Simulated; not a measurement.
Single-point calculation, with input and output: Al2Ga2HCN4 (part 1 of 2)

The run: single-point calculation of Al2Ga2HCN4 (slab, 10 atoms in the cell). Method and program: DFT, LDA, plane waves, PAW, spin-polarised.

The structure derives from a Materials Project entry.

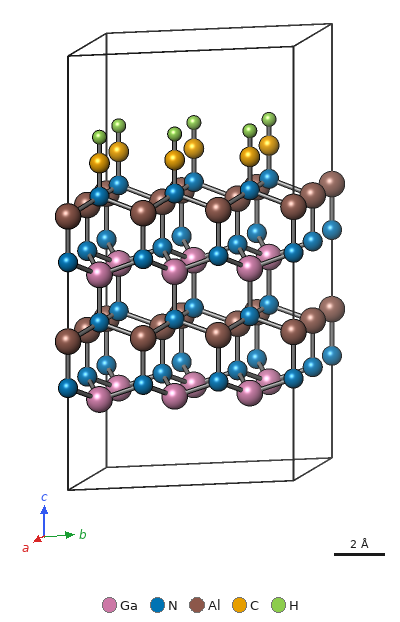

*The structure as given in the input (ball-and-stick view of the 2 × 3 repeat of the cell, with the vacuum cut short, seen slightly off an axis). An atom can appear more than once, as a periodic image.*

## Results in brief

- outcome: converged
- electrons treated: 57
- free energy: −10196.1940 eV
- Fermi energy: 2.331 eV
- gap on the k-point mesh: none (metallic)
- net moment of the cell: 0.00 μB
- integrated absolute moment: 0.00 μB
- largest force (length of the vector): 0.920 eV/Å
- hardware: 2 threads of AMD EPYC (Zen 3), 189 GiB of memory available, shared host
- wall time: 70 s (CPU time 98 s)
- peak memory: 0.55 GiB

## Notes

Settings chosen away from the usual ones: scf.occupations.width set to 0.3 (from 0.05); hamiltonian.xc set to lda (from r2scan); basis.ecutwfc removed. These settings are looser than, or depart from, a standard set-up, so the numbers are not reference values for this system. Warnings of the run: some starting moments were not kept.

## The input
```yaml
crystal:
  lattice:
    - [3.1433640905, 0.0, 0.0]
    - [-1.5716820452, 2.7222331557, 0.0]
    - [0.0, 0.0, 28.324781363]
  atoms:
    - { symbol: Ga, position: [0.6666666667, 0.3333333333, 0.3000905776] }
    - { symbol: "N", position: [0.0, 0.0, 0.3235162614] }
    - { symbol: Al, position: [0.0, 0.0, 0.3903567276] }
    - { symbol: "N", position: [0.6666666667, 0.3333333333, 0.4106556412] }
    - { symbol: Ga, position: [0.6666666667, 0.3333333333, 0.4792184537] }
    - { symbol: "N", position: [0.0, 0.0, 0.5042563409] }
    - { symbol: Al, position: [0.0, 0.0, 0.5702225595] }
    - { symbol: "N", position: [0.6666666667, 0.3333333333, 0.5917429861] }
    - { symbol: C, position: [0.6666666667, 0.3333333333, 0.6397344741], spin: 1.0 }
    - { symbol: H, position: [0.6666666667, 0.3333333333, 0.6771224696] }
kpoints:
  mp_grid: { grid: [9, 9, 1] }
hamiltonian:
  xc: lda
scf:
  occupations: { method: gaussian, width: 0.3 }
output:
  forces: true
  eigenvalues: true
magnetization:
  spin_polarized: true
efield:
  axis: 3
  dipole_correction: true
  ramp_width: 0.04
```

Launched with:
```bash
dft run input.yaml --threads 2 --pin off --max-ram 5120MiB --backend cpu --events-out ev --progress --plain --runs-dir out
```

## What the program printed
```
Engine: dft, x86_64-unknown-linux-gnu
Pseudopotentials: kind: paw
Pseudopotential: Ga, paw, valence charge 13, recommended cutoff 420 eV (normal), Ga.paw
Pseudopotential: N, paw, valence charge 5, recommended cutoff 420 eV (normal), N.paw
Pseudopotential: Al, paw, valence charge 3, recommended cutoff 420 eV (normal), Al.paw
Pseudopotential: C, paw, valence charge 4, recommended cutoff 420 eV (normal), C.paw
Pseudopotential: H, paw, valence charge 1, recommended cutoff 420 eV (normal), H.paw
Functional definition: SPW92
  exchange = slater_x
  correlation = pw_c
Crystal: 10 atoms, lattice volume = 242.374 Å³
Basis set: ecut = 420 eV, 4679 PW (Γ)
Bands: 39, of which v1, the nominal top of the filled ones, is band 29 counted from 1 (28 counted from 0)
Symmetry: 6 space group operations
k-points: 12 of 81 (time reversal used)
Non-local potential: Ga, projectors of the file, l = 0: 2, l = 1: 2, l = 2: 3, l = 3: 1
Non-local potential: N, projectors of the file, l = 0: 2, l = 1: 2, l = 2: 1
Non-local potential: Al, projectors of the file, l = 0: 2, l = 1: 2, l = 2: 1
Non-local potential: C, projectors of the file, l = 0: 2, l = 1: 2, l = 2: 1
Non-local potential: H, projectors of the file, l = 0: 2, l = 1: 1
PAW form: soft (Blöchl's): semilocal exchange-correlation on the pseudo side does not see the compensation charge
PAW frozen core: Ga, regenerated for the run's functional, and the local potential with it (the file was generated under x = pbe(κ = 0.804, μ = 0.2195149727645171), c = pbe(β = 0.06672455060314922))
PAW frozen core: N, regenerated for the run's functional, and the local potential with it (the file was generated under x = pbe(κ = 0.804, μ = 0.2195149727645171), c = pbe(β = 0.06672455060314922))
PAW frozen core: Al, regenerated for the run's functional, and the local potential with it (the file was generated under x = pbe(κ = 0.804, μ = 0.2195149727645171), c = pbe(β = 0.06672455060314922))
PAW frozen core: C, regenerated for the run's functional, and the local potential with it (the file was generated under x = pbe(κ = 0.804, μ = 0.2195149727645171), c = pbe(β = 0.06672455060314922))
PAW one-centre angular grid: Ga, 590 points (default); XC on 64 Gauss nodes
PAW one-centre angular grid: N, 110 points (default); XC on 64 Gauss nodes
PAW one-centre angular grid: Al, 110 points (default); XC on 64 Gauss nodes
PAW one-centre angular grid: C, 110 points (default); XC on 64 Gauss nodes
PAW one-centre angular grid: H, 110 points (default); XC on 64 Gauss nodes
Initial density: superposition of atomic densities (neutral atoms: chi_scale 0, normalization atom)
Starting moments: Σ|m| = 1 μB on 1 of 10 sites
Initial wavefunctions: pseudopotential atomic-orbital guess
Functional: x = slater, c = lda
```
